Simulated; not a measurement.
# V_F in BaSnF₆: formation energy and charge states

An F vacancy (V_F) in BaSnF₆ (R3̄), in a supercell of 64 atoms. The energies are LDA results of an electronic-structure code, at geometries from PBEsol. Formation energies are given with chemical potentials of the pure elements. For F this is the F-rich limit, where the defect costs the most; other conditions shift all charge states alike. The solid line is the lowest formation energy, dotted lines continue each charge state, and the slope is the charge.

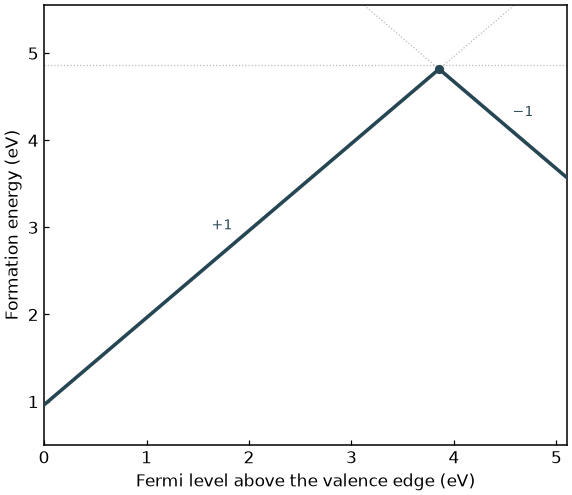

As the Fermi level rises through the gap, the lowest state goes +1 → −1. The transition level is ε(+1/−1) = 3.86 eV, counted from the valence edge. 0 is never the lowest state: the defect goes from +1 straight to −1, which is called negative-U behaviour.

Charge states from +1 to −1 were run. Charged states carry corrections for the periodic images and the potential's zero, of up to 0.26 eV. The gap of 5.11 eV is that of LDA, which is as a rule too small; with a hybrid functional levels can move by an eV or more too. The host's structure is taken as given; whether BaSnF₆ has it at room conditions isn't tested.

Unless a measurement is named, the values are calculated.

Measured cost of this study's runs, whether or not they are used above, all on 4 threads of Arm Neoverse V2, shared host:

| run | level | formula | atoms | charge | k-mesh | cutoff | wall time |
| --- | --- | --- | --- | --- | --- | --- | --- |
| SCF | LDA | Ba8Sn8F47 | 63 | -1 | 1×1×1 | 420 eV | 21 s |
| SCF | LDA, spin-polarised | Ba8Sn8F47 | 63 | 0 | 1×1×1 | 420 eV | 59 s |
| SCF | LDA | Ba8Sn8F47 | 63 | +1 | 1×1×1 | 420 eV | 21 s |
| SCF and bands | LDA | BaSnF6 | 8 | 0 | 2×2×2 | 420 eV | 3.7 s |
| place-levels (post-processing) | LDA | Ba8Sn8F47 | 63 | 0 | – | – | 0.14 s |

Each time is that of one step. Some steps read the files of earlier runs, which need not all be listed here.
